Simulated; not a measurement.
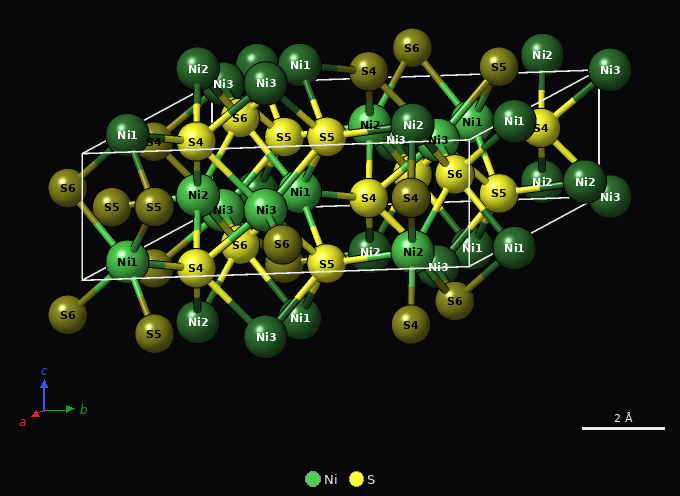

**Figure 1.** The starting structure (ball-and-stick view of the cell 3 times as large as that of the calculation, set on its symmetry axes, seen slightly off an axis; neighbours outside the cell are drawn fainter; atoms are numbered from 1 in the order of the input).

# NiS: geometry relaxation (part 1 of 2)

System: NiS (R3m, 6 atoms in the cell).
Method: DFT PBE without spin polarisation, scalar-relativistic, plane waves, PAW, no spin polarisation.

The structure derives from an entry of the Crystallography Open Database. Figures and captions count atoms from 1; the log counts them from 0 in places.

### Input file
```yaml
crystal:
  lattice:
    - [4.8095, 2.7767661197, 1.0499666667]
    - [-4.8095, 2.7767661197, 1.0499666667]
    - [0.0, -5.5535322393, 1.0499666667]
  atoms:
    - { symbol: Ni, position: [0.00019, 0.26362, 0.00019] }
    - { symbol: Ni, position: [0.00019, 0.00019, 0.26362] }
    - { symbol: Ni, position: [0.26362, 0.00019, 0.00019] }
    - { symbol: S, position: [0.7288, 0.3916, 0.7288] }
    - { symbol: S, position: [0.7288, 0.7288, 0.3916] }
    - { symbol: S, position: [0.3916, 0.7288, 0.7288] }
basis:
  ecutwfc: 420
  ecutrho_ratio: 4
kpoints:
  mp_grid: { grid: [10, 10, 10] }
hamiltonian:
  xc: pbe
scf:
  occupations: { method: gaussian, width: 0.05 }
output:
  forces: true
  stress: true
  eigenvalues: true
relax:
  f_tol: 0.01
  max_steps: 60
  cell: { stress_tol: 0.04 }
```

Run on 2 threads of Arm Neoverse V1, 24 GiB of memory available, shared host.

Command:
```bash
dft run input.yaml --threads 2 --pin off --max-ram 5120MiB --backend cpu --events-out ev --progress --plain --runs-dir out
```

### Log
```
Engine: dft, aarch64-unknown-linux-gnu
Pseudopotentials: kind: paw
Pseudopotential: Ni, paw, valence charge 18, recommended cutoff 420 eV (normal), Ni.paw
Pseudopotential: S, paw, valence charge 6, recommended cutoff 420 eV (normal), S.paw
Functional definition: PBE
  parameter kappa = 0.804
  parameter beta = 0.06672455060314922
  exchange = pbe_x(kappa = kappa, mu = beta*pi^2/3)
  correlation = pbe_c(beta = beta)
Crystal: 6 atoms, lattice volume = 84.133 Å³
Basis set: ecut = 420 eV, 1659 PW (Γ), exchange–correlation on 80×80×80 points (8 copies of the dense FFT grid, shifted against one another)
Bands: 44, of which v1, the nominal top of the filled ones, is band 36 counted from 1 (35 counted from 0)
Symmetry: 6 space group operations
Space group: R3m (ITA 160), of the structure as read, at distance tolerance 4.4e-5 Å
k-points: 116 of 1000 (time reversal used)
Non-local potential: Ni, projectors of the file, l = 0: 3, l = 1: 2, l = 2: 3, l = 3: 1
Non-local potential: S, projectors of the file, l = 0: 2, l = 1: 2, l = 2: 2
PAW form: soft (Blöchl's): semilocal exchange-correlation on the pseudo side does not see the compensation charge
PAW one-centre angular grid: Ni, 590 points (default); XC on 64 Gauss nodes
PAW one-centre angular grid: S, 110 points (default); XC on 64 Gauss nodes
Initial density: superposition of atomic densities (neutral atoms: chi_scale 0, normalization atom), corrected by the library's trained network
Initial wavefunctions: pseudopotential atomic-orbital guess
Functional: x = pbe(κ = 0.804, μ = 0.2195149727645171), c = pbe(β = 0.06672455060314922)
SCF iter   1: F=—  HF=-20227.550517 eV  |F-HF|=—  |Δ(HF+E_count)|=         —  Δρ=5.52e-3  dr2=1.29e-2  ethr=1.77e-3  ⟨swp⟩=6.2  Hψ=19792  notcnv=0  defer=64
preconditioner: auto → Kerker (q_TF=auto, 2.658 Å⁻¹)  [metal: Δε(μ)=0.009 eV  Ē_g=8.285 eV  σ=0.050 eV  W_gap=0.10  n_scr=30 (ndim 8)  ℏωp=28.0 eV  f_vac=0.000  D(μ)=3.52/eV (n_scr^D=30)]
SCF iter   2: F=—  HF=-20227.548180 eV  |F-HF|=—  |Δ(HF+E_count)|=   2.34e-3  Δρ=2.34e-3  dr2=3.99e-3  ethr=1.79e-5  ⟨swp⟩=2.0  Hψ=10534  notcnv=0  defer=122
SCF iter   3: F=—  HF=-20227.547980 eV  |F-HF|=—  |Δ(HF+E_count)|=   2.01e-4  Δρ=5.67e-4  dr2=5.50e-4  ethr=5.54e-6  ⟨swp⟩=2.5  Hψ=7213  notcnv=0  defer=122
SCF iter   4: F=—  HF=-20227.547916 eV  |F-HF|=—  |Δ(HF+E_count)|=   6.42e-5  Δρ=1.92e-4  dr2=6.49e-5  ethr=7.63e-7  ⟨swp⟩=2.2  Hψ=7307  notcnv=0  defer=122
SCF iter   5: F=—  HF=-20227.547929 eV  |F-HF|=—  |Δ(HF+E_count)|=   1.32e-5  Δρ=1.80e-4  dr2=1.76e-5  ethr=9.01e-8  ⟨swp⟩=2.0  Hψ=7227  notcnv=0  defer=122
SCF iter   6: F=—  HF=-20227.547926 eV  |F-HF|=—  |Δ(HF+E_count)|=   2.41e-6  Δρ=3.72e-5  dr2=1.47e-6  ethr=2.45e-8  ⟨swp⟩=2.1  Hψ=6864  notcnv=0  defer=122
SCF iter   7: F=—  HF=-20227.547927 eV  |F-HF|=—  |Δ(HF+E_count)|=   3.90e-7  Δρ=1.87e-5  dr2=2.74e-7  ethr=2.05e-9  ⟨swp⟩=2.3  Hψ=6561  notcnv=0  defer=122
SCF iter   8: F=-20227.547927 eV  HF=-20227.547927 eV  |F-HF|=1.74e-9  |Δ(HF+E_count)|=   2.55e-8  Δρ=3.35e-6  dr2=1.14e-8  ethr=1.39e-10  ⟨swp⟩=9.0  Hψ=21558  notcnv=0
SCF 1 converged in 8 iterations: F = -20227.547927 eV  dr2 = 1.14e-8
  greatest PAW one-centre occupation: 1.001 electrons in one spin orbital (limit 2), on the Ni atom at site 1 (counted from 0), in its partial waves of l = 1
relax step   1: F+E_penalty+E_count = -20227.54792670 eV  Δ(F+E_penalty+E_count) = +0.000e0 eV  max|allowed force component| = 8.584e-2 eV/Å  Δτ_max = 0.0000 Å  P = -1.328 GPa  Ω = 84.133 Å³  (8 SCF iters, dr2 threshold 1.00e-7 eV, accepted)
Crystal: 6 atoms, lattice volume = 83.685 Å³
Initial density: handed on by an earlier stage of this run
Initial wavefunctions: those handed on with the density
iter 1 solved again at ethr=1.12e-6 eV; its pass at ethr=3.10e-3 eV (dr2=8.09e-4 eV) is discarded
SCF iter   1: F=—  HF=-20227.552612 eV  |F-HF|=—  |Δ(HF+E_count)|=         —  Δρ=1.29e-3  dr2=7.43e-4  ethr=1.12e-6  ⟨swp⟩=2.0  Hψ=22971  notcnv=0
preconditioner: auto → Kerker (q_TF=auto, 2.661 Å⁻¹)  [metal: Δε(μ)=0.004 eV  Ē_g=8.323 eV  σ=0.050 eV  W_gap=0.04  n_scr=30 (ndim 8)  ℏωp=28.1 eV  f_vac=0.000  D(μ)=3.50/eV (n_scr^D=30)]
SCF iter   2: F=—  HF=-20227.552549 eV  |F-HF|=—  |Δ(HF+E_count)|=   6.27e-5  Δρ=6.82e-4  dr2=2.52e-4  ethr=1.03e-6  ⟨swp⟩=1.0  Hψ=5104  notcnv=0
SCF iter   3: F=—  HF=-20227.552531 eV  |F-HF|=—  |Δ(HF+E_count)|=   1.85e-5  Δρ=1.16e-4  dr2=1.28e-5  ethr=3.50e-7  ⟨swp⟩=2.1  Hψ=7452  notcnv=0
SCF iter   4: F=—  HF=-20227.552529 eV  |F-HF|=—  |Δ(HF+E_count)|=   1.70e-6  Δρ=5.99e-5  dr2=1.87e-6  ethr=1.78e-8  ⟨swp⟩=2.0  Hψ=7359  notcnv=0
iter 5 did not close the SCF: its close was put off for the readings that it lacked (scf_convergence_deferred on its scf_iter line)
SCF iter   5: F=-20227.552529 eV  HF=-20227.552529 eV  |F-HF|=3.45e-8  |Δ(HF+E_count)|=   1.37e-7  Δρ=1.74e-5  dr2=1.64e-7  ethr=2.60e-9  ⟨swp⟩=2.7  Hψ=9073  notcnv=0
SCF iter   6: F=-20227.552529 eV  HF=-20227.552529 eV  |F-HF|=1.96e-10  |Δ(HF+E_count)|=   1.51e-8  Δρ=4.71e-6  dr2=1.61e-8  ethr=2.28e-10  ⟨swp⟩=2.1  Hψ=16381  notcnv=0
SCF 2 converged in 6 iterations: F = -20227.552529 eV  dr2 = 1.61e-8
  greatest PAW one-centre occupation: 1.001 electrons in one spin orbital (limit 2), on the Ni atom at site 2 (counted from 0), in its partial waves of l = 1
relax step   2: F+E_penalty+E_count = -20227.55252925 eV  Δ(F+E_penalty+E_count) = -4.603e-3 eV  max|allowed force component| = 4.625e-2 eV/Å  Δτ_max = 0.0056 Å  P = -0.681 GPa  Ω = 83.685 Å³  energy of the carried Pulay correction = +9.191e-5 eV  (6 SCF iters, dr2 threshold 6.00e-7 eV, accepted)
Crystal: 6 atoms, lattice volume = 83.119 Å³
Basis set: ecut = 420 eV, 1653 PW (Γ), exchange–correlation on 80×80×80 points (8 copies of the dense FFT grid, shifted against one another)
iter 1 solved again at ethr=1.21e-6 eV; its pass at ethr=3.10e-3 eV (dr2=8.71e-4 eV) is discarded
SCF iter   1: F=—  HF=-20227.554412 eV  |F-HF|=—  |Δ(HF+E_count)|=         —  Δρ=1.22e-3  dr2=8.75e-4  ethr=1.21e-6  ⟨swp⟩=2.0  Hψ=22982  notcnv=0
preconditioner: auto → Kerker (q_TF=auto, 2.664 Å⁻¹)  [metal: Δε(μ)=0.013 eV  Ē_g=8.358 eV  σ=0.050 eV  W_gap=0.15  n_scr=30 (ndim 8)  ℏωp=28.2 eV  f_vac=0.000  D(μ)=3.48/eV (n_scr^D=30)]
SCF iter   2: F=—  HF=-20227.554336 eV  |F-HF|=—  |Δ(HF+E_count)|=   7.66e-5  Δρ=6.32e-4  dr2=2.82e-4  ethr=1.21e-6  ⟨swp⟩=1.0  Hψ=5104  notcnv=0
SCF iter   3: F=—  HF=-20227.554303 eV  |F-HF|=—  |Δ(HF+E_count)|=   3.29e-5  Δρ=1.44e-4  dr2=2.21e-5  ethr=3.91e-7  ⟨swp⟩=2.2  Hψ=7845  notcnv=0
SCF iter   4: F=—  HF=-20227.554301 eV  |F-HF|=—  |Δ(HF+E_count)|=   1.53e-6  Δρ=6.92e-5  dr2=3.01e-6  ethr=3.06e-8  ⟨swp⟩=2.0  Hψ=6391  notcnv=0
iter 5 did not close the SCF: its close was put off for the readings that it lacked (scf_convergence_deferred on its scf_iter line)
SCF iter   5: F=-20227.554302 eV  HF=-20227.554302 eV  |F-HF|=1.00e-7  |Δ(HF+E_count)|=   3.66e-7  Δρ=1.88e-5  dr2=4.00e-7  ethr=4.18e-9  ⟨swp⟩=2.3  Hψ=7928  notcnv=0
SCF iter   6: F=-20227.554302 eV  HF=-20227.554302 eV  |F-HF|=1.03e-8  |Δ(HF+E_count)|=   4.95e-8  Δρ=6.69e-6  dr2=5.74e-8  ethr=5.55e-10  ⟨swp⟩=2.8  Hψ=18102  notcnv=0
SCF 3 converged in 6 iterations: F = -20227.554302 eV  dr2 = 5.74e-8
relax step   3: F+E_penalty+E_count = -20227.55430166 eV  Δ(F+E_penalty+E_count) = -1.772e-3 eV  max|allowed force component| = 2.178e-2 eV/Å  Δτ_max = 0.0036 Å  P = +0.090 GPa  Ω = 83.119 Å³  energy of the carried Pulay correction = +2.090e-4 eV  (6 SCF iters, dr2 threshold 6.00e-7 eV, accepted)
iter 1 solved again at ethr=7.28e-7 eV; its pass at ethr=3.10e-3 eV (dr2=5.24e-4 eV) is discarded
SCF iter   1: F=—  HF=-20227.554454 eV  |F-HF|=—  |Δ(HF+E_count)|=         —  Δρ=8.50e-4  dr2=5.02e-4  ethr=7.28e-7  ⟨swp⟩=1.9  Hψ=17995  notcnv=0
preconditioner: auto → Kerker (q_TF=auto, 2.664 Å⁻¹)  [metal: Δε(μ)=0.013 eV  Ē_g=8.356 eV  σ=0.050 eV  W_gap=0.14  n_scr=30 (ndim 8)  ℏωp=28.2 eV  f_vac=0.000  D(μ)=3.48/eV (n_scr^D=30)]
SCF iter   2: F=—  HF=-20227.554392 eV  |F-HF|=—  |Δ(HF+E_count)|=   6.21e-5  Δρ=4.60e-4  dr2=2.08e-4  ethr=6.97e-7  ⟨swp⟩=1.0  Hψ=5104  notcnv=0
SCF iter   3: F=—  HF=-20227.554346 eV  |F-HF|=—  |Δ(HF+E_count)|=   4.60e-5  Δρ=6.49e-5  dr2=4.54e-6  ethr=2.88e-7  ⟨swp⟩=2.1  Hψ=7485  notcnv=0
SCF iter   4: F=—  HF=-20227.554357 eV  |F-HF|=—  |Δ(HF+E_count)|=   1.15e-5  Δρ=2.92e-5  dr2=7.74e-7  ethr=6.31e-9  ⟨swp⟩=2.6  Hψ=9113  notcnv=0
SCF iter   5: F=—  HF=-20227.554357 eV  |F-HF|=—  |Δ(HF+E_count)|=   1.08e-7  Δρ=1.41e-5  dr2=1.91e-7  ethr=1.07e-9  ⟨swp⟩=2.0  Hψ=7247  notcnv=0
SCF iter   6: F=-20227.554357 eV  HF=-20227.554357 eV  |F-HF|=1.06e-8  |Δ(HF+E_count)|=   1.64e-8  Δρ=6.15e-6  dr2=2.52e-8  ethr=4.12e-11  ⟨swp⟩=3.0  Hψ=20202  notcnv=0
SCF 4 converged in 6 iterations: F = -20227.554357 eV  dr2 = 2.52e-8
relax step   4: F+E_penalty+E_count = -20227.55435707 eV  Δ(F+E_penalty+E_count) = -5.541e-5 eV  max|allowed force component| = 2.622e-2 eV/Å  Δτ_max = 0.0030 Å  P = +0.086 GPa  Ω = 83.119 Å³  energy of the carried Pulay correction = +2.090e-4 eV  (6 SCF iters, dr2 threshold 2.97e-8 eV, accepted)
Crystal: 6 atoms, lattice volume = 83.168 Å³
iter 1 solved again at ethr=2.75e-7 eV; its pass at ethr=3.10e-3 eV (dr2=1.98e-4 eV) is discarded
SCF iter   1: F=—  HF=-20227.554452 eV  |F-HF|=—  |Δ(HF+E_count)|=         —  Δρ=4.63e-4  dr2=1.87e-4  ethr=2.75e-7  ⟨swp⟩=2.0  Hψ=21309  notcnv=0
preconditioner: auto → Kerker (q_TF=auto, 2.664 Å⁻¹)  [metal: Δε(μ)=0.014 eV  Ē_g=8.351 eV  σ=0.050 eV  W_gap=0.15  n_scr=30 (ndim 8)  ℏωp=28.2 eV  f_vac=0.000  D(μ)=3.50/eV (n_scr^D=30)]
SCF iter   2: F=—  HF=-20227.554432 eV  |F-HF|=—  |Δ(HF+E_count)|=   1.93e-5  Δρ=2.60e-4  dr2=7.95e-5  ethr=2.60e-7  ⟨swp⟩=1.0  Hψ=5104  notcnv=0
SCF iter   3: F=—  HF=-20227.554434 eV  |F-HF|=—  |Δ(HF+E_count)|=   1.34e-6  Δρ=4.21e-5  dr2=1.86e-6  ethr=1.10e-7  ⟨swp⟩=2.0  Hψ=7444  notcnv=0
SCF iter   4: F=—  HF=-20227.554433 eV  |F-HF|=—  |Δ(HF+E_count)|=   5.21e-7  Δρ=1.37e-5  dr2=2.06e-7  ethr=2.58e-9  ⟨swp⟩=2.4  Hψ=8068  notcnv=0
SCF iter   5: F=—  HF=-20227.554433 eV  |F-HF|=—  |Δ(HF+E_count)|=  3.64e-11  Δρ=1.06e-5  dr2=6.21e-8  ethr=2.86e-10  ⟨swp⟩=2.4  Hψ=8167  notcnv=0
SCF iter   6: F=-20227.554433 eV  HF=-20227.554433 eV  |F-HF|=3.10e-9  |Δ(HF+E_count)|=  1.24e-10  Δρ=3.02e-6  dr2=7.81e-9  ethr=5.97e-11  ⟨swp⟩=4.0  Hψ=18109  notcnv=0
SCF 5 converged in 6 iterations: F = -20227.554433 eV  dr2 = 7.81e-9
relax step   5: F+E_penalty+E_count = -20227.55443318 eV  Δ(F+E_penalty+E_count) = -7.611e-5 eV  max|allowed force component| = 2.625e-3 eV/Å  Δτ_max = 0.0018 Å  P = -0.017 GPa  Ω = 83.168 Å³  energy of the carried Pulay correction = +1.988e-4 eV  (6 SCF iters, dr2 threshold 4.30e-8 eV, accepted)
Initial wavefunctions: pseudopotential atomic-orbital guess (no wavefunctions were taken with the density)
iter 1 solved again at ethr=2.01e-7 eV; its pass at ethr=3.10e-3 eV (dr2=1.45e-4 eV) is discarded
SCF iter   1: F=—  HF=-20227.554210 eV  |F-HF|=—  |Δ(HF+E_count)|=         —  Δρ=1.28e-5  dr2=3.60e-8  ethr=2.01e-7  ⟨swp⟩=3.1  Hψ=34914  notcnv=0
eigensolver tolerance schedule: the retry pair's looser diagonalisation over-reported the residual by 4015.81 of it (diagonalisation noise at 0.35 of the residual, at the tolerance the schedule requests for it); recorded, not acted on — ethr = c·dr2/N_el stays at c = 1.0e-1
preconditioner: auto → Kerker (q_TF=auto, 2.664 Å⁻¹)  [metal: Δε(μ)=0.014 eV  Ē_g=8.352 eV  σ=0.050 eV  W_gap=0.16  n_scr=30 (ndim 8)  ℏωp=28.2 eV  f_vac=0.000  D(μ)=3.50/eV (n_scr^D=30)]
SCF iter   2: F=—  HF=-20227.554224 eV  |F-HF|=—  |Δ(HF+E_count)|=   1.40e-5  Δρ=1.50e-5  dr2=1.21e-7  ethr=5.00e-11  ⟨swp⟩=2.6  Hψ=9762  notcnv=0
SCF iter   3: F=—  HF=-20227.554224 eV  |F-HF|=—  |Δ(HF+E_count)|=   1.28e-8  Δρ=2.88e-6  dr2=5.39e-9  ethr=5.00e-11  ⟨swp⟩=2.7  Hψ=7465  notcnv=0
SCF iter   4: F=—  HF=-20227.554224 eV  |F-HF|=—  |Δ(HF+E_count)|=  9.64e-10  Δρ=7.30e-7  dr2=7.02e-10  ethr=7.48e-12  ⟨swp⟩=2.6  Hψ=8457  notcnv=0
SCF iter   5: F=—  HF=-20227.554224 eV  |F-HF|=—  |Δ(HF+E_count)|=  3.57e-10  Δρ=3.02e-7  dr2=1.74e-10  ethr=1.00e-12  ⟨swp⟩=2.4  Hψ=7803  notcnv=0
SCF iter   6: F=-20227.554224 eV  HF=-20227.554224 eV  |F-HF|=1.46e-11  |Δ(HF+E_count)|=  3.27e-11  Δρ=1.08e-7  dr2=1.82e-11  ethr=1.00e-12  ⟨swp⟩=3.0  Hψ=19035  notcnv=0
SCF 6 converged in 6 iterations: F = -20227.554224 eV  dr2 = 1.82e-11
relax step   6: F+E_penalty+E_count = -20227.55422399 eV  Δ(F+E_penalty+E_count) = +2.092e-4 eV  max|allowed force component| = 2.611e-3 eV/Å  Δτ_max = 0.0000 Å  P = -0.013 GPa  Ω = 83.168 Å³  stress off target by 1.55e-2 GPa  SCF on the basis re-selected at this cell (its energy is not comparable with the rows above)  (6 SCF iters)
```

Run time: the run behind this (6 atoms in its input) took 2.8 min of wall time on 2 threads of Arm Neoverse V1. The machine was shared with other jobs. The program was a development build.
